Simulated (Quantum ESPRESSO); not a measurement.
# MnF2 (P4_2/mnm): zone-centre phonons

Which modes does MnF2 (P4_2/mnm) have at the zone centre?

Calculated with Quantum ESPRESSO 7.5; DFT LDA, scalar-relativistic, plane waves, GBRV ultrasoft pseudopotentials.

## 1. Set-up

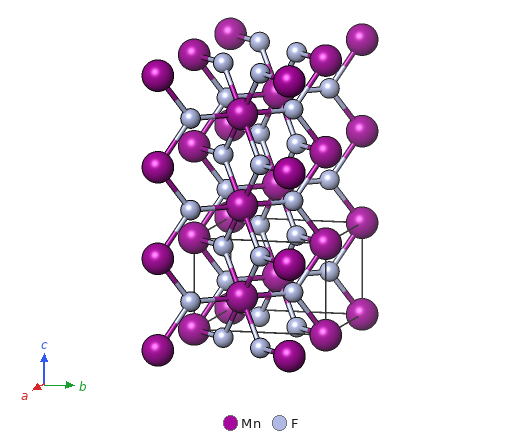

The starting structure, seen slightly off an axis (manganese purple, fluorine light blue). 2×1×3 cells are drawn. Some periodic images of atoms are drawn too.

## 2. A first look

A cheap run with smearing and empty bands tells whether the crystal has a gap, which decides between fixed occupations and smearing later on.

Contents of probe.in:

```
&CONTROL
  calculation = 'scf'
  prefix      = 'x'
  outdir      = './tmp'
  pseudo_dir  = './pseudo'
  tprnfor     = .true.
  tstress     = .true.
  verbosity   = 'high'
/
&SYSTEM
  ibrav                     = 0
  nat                       = 6
  ntyp                      = 2
  ecutwfc                   = 45.0
  ecutrho                   = 270.0
  occupations               = 'smearing'
  smearing                  = 'gaussian'
  degauss                   = 0.01
  nspin                     = 2
  starting_magnetization(1) = 0.267
/
&ELECTRONS
  conv_thr         = 1.0d-07
  mixing_beta      = 0.4
  electron_maxstep = 100
/
ATOMIC_SPECIES
 Mn     54.9380  Mn.upf
 F      18.9984  F.upf
CELL_PARAMETERS angstrom
     4.873800000    0.000000000    0.000000000
     0.000000000    4.873800000    0.000000000
     0.000000000    0.000000000    3.310700000
ATOMIC_POSITIONS crystal
 Mn     0.000000000   0.000000000   0.000000000
 Mn     0.500000000   0.500000000   0.500000000
 F      0.305300000   0.305300000   0.000000000
 F      0.194700000   0.805300000   0.500000000
 F      0.694700000   0.694700000   0.000000000
 F      0.805300000   0.194700000   0.500000000
K_POINTS automatic
 4 4 6 0 0 0
```

Started as:

```
$ OMP_NUM_THREADS=1 mpirun -n 8 pw.x -nk 8 -in probe.in > probe.out
```

The program printed:

```text
[banners, grids, parts of the stress and lines that vanish by symmetry left out]
Program PWSCF v.7.5
     Message from routine setup:
     using ibrav=0 with symmetry is DISCOURAGED, use correct ibrav instead
[...]
kinetic-energy cutoff     =      45.0000  Ry
     charge density cutoff     =     270.0000  Ry
     scf convergence threshold =      1.0E-07
[...]
Exchange-correlation=  SLA  PZ   NOGX NOGC
                           (   1   1   0   0   0   0   0)
[...]
16 Sym. Ops., with inversion, found ( 8 have fractional translation)
[...]
(     0          1          0      )
                  (     0          0          1      )
[...]
(  0.0000000  1.0000000  0.0000000 )
                  (  0.0000000  0.0000000  1.0000000 )
[...]
atom   5 (R=0.178)  charge=  6.6749  magn=  0.1127
     atom   6 (R=0.178)  charge=  6.6749  magn=  0.1127
     End of self-consistent calculation
[...]
the Fermi energy is     7.3790 ev
!    total energy              =    -616.89021589 Ry
[...]
convergence has been achieved in   9 iterations
[...]
atom    1 type  1   force =     0.00000000    0.00000000    0.00000000
     atom    2 type  1   force =     0.00000000    0.00000000   -0.00000000
     atom    3 type  2   force =     0.00119924    0.00119924    0.00000000
     atom    4 type  2   force =    -0.00119924    0.00119924   -0.00000000
     atom    5 type  2   force =    -0.00119924   -0.00119924    0.00000000
     atom    6 type  2   force =     0.00119924   -0.00119924   -0.00000000
[...]
Total force =     0.003392     Total SCF correction =     0.000031
[...]
total   stress  (Ry/bohr**3)                   (kbar)     P=      -57.06
[...]
XML data file, charge density, pseudopotentials, collected wavefunctions

   JOB DONE.

[key lines of the parts left out:]
total magnetization       =    10.00 Bohr mag/cell
```

Elapsed: 9.8 s, on 8 MPI ranks of Arm Neoverse V2, shared host.

Read from the output:

* volume per atom: 13.11 Å³
* pressure: -5.706 GPa
* gap on the k-mesh: 0.7626 eV
* site moments: 4.163, 4.163, 0.1127, 0.1127, 0.1127, 0.1127 μB

A gap of 0.76 eV opens on this mesh, so the crystal is taken as an insulator; the start stands at -5.7 GPa.

## 3. Relaxing the cell and atoms

Frequencies change by per cents with a per cent of volume, so the structure is first brought to rest at this level of theory.

Contents of relax.in:

```
&CONTROL
  calculation   = 'vc-relax'
  prefix        = 'x'
  outdir        = './tmp'
  pseudo_dir    = './pseudo'
  tprnfor       = .true.
  tstress       = .true.
  forc_conv_thr = 2.0d-05
  etot_conv_thr = 1.0d-07
  nstep         = 40
/
&SYSTEM
  ibrav                     = 0
  nat                       = 6
  ntyp                      = 2
  ecutwfc                   = 54
  ecutrho                   = 324.0
  occupations               = 'fixed'
  nbnd                      = 31
  tot_magnetization         = 10
  nspin                     = 2
  starting_magnetization(1) = 0.305
  starting_magnetization(2) = 0.017
/
&ELECTRONS
  conv_thr         = 1.0d-11
  mixing_beta      = 0.4
  electron_maxstep = 100
/
&IONS
/
&CELL
  press_conv_thr = 0.2
/
ATOMIC_SPECIES
 Mn     54.9380  Mn.upf
 F      18.9984  F.upf
CELL_PARAMETERS angstrom
     4.873800000    0.000000000    0.000000000
     0.000000000    4.873800000    0.000000000
     0.000000000    0.000000000    3.310700000
ATOMIC_POSITIONS crystal
 Mn     0.000000000   0.000000000   0.000000000
 Mn     0.500000000   0.500000000   0.500000000
 F      0.305300000   0.305300000   0.000000000
 F      0.194700000   0.805300000   0.500000000
 F      0.694700000   0.694700000   0.000000000
 F      0.805300000   0.194700000   0.500000000
K_POINTS automatic
 6 6 8 0 0 0
```

Started as:

```
$ OMP_NUM_THREADS=1 mpirun -n 8 pw.x -nk 8 -in relax.in > relax.out
```

The program printed:

```text
[banner, memory and clock lines left out]
Program PWSCF v.7.5

 %%%%%%%%%%%%%%%%%%%%%%%%%%%%%%%%%%%%%%%%%%%%%%%%%%%%%%%%%%%%%%%%%%%%%%%%%%%%%%
     Error in routine setup (1):
     too few spin up bands
 %%%%%%%%%%%%%%%%%%%%%%%%%%%%%%%%%%%%%%%%%%%%%%%%%%%%%%%%%%%%%%%%%%%%%%%%%%%%%%

     stopping ...
```

Elapsed: 0.6 s, on 8 MPI ranks.

The program refused the input: “Error in routine setup (1): too few spin up bands”.

## 4. Outcome

```yaml
last_step: refused: Error in routine setup (1): too few spin up bands
```

What this shows: The chain ended before any phonons were found, so nothing is said of the vibrations.

[Host names and launcher messages were left out of these logs when they were recorded.]

[Logs are printed without paths, hosts, clocks, repeated set-up lines and the standing remarks that a program may print on its own settings, such as how far it seeks lower states.]

[Hosts, paths, dates, database ids (printed as entryN), source tags and the programs' standing remarks are cut or masked in the printed files.]
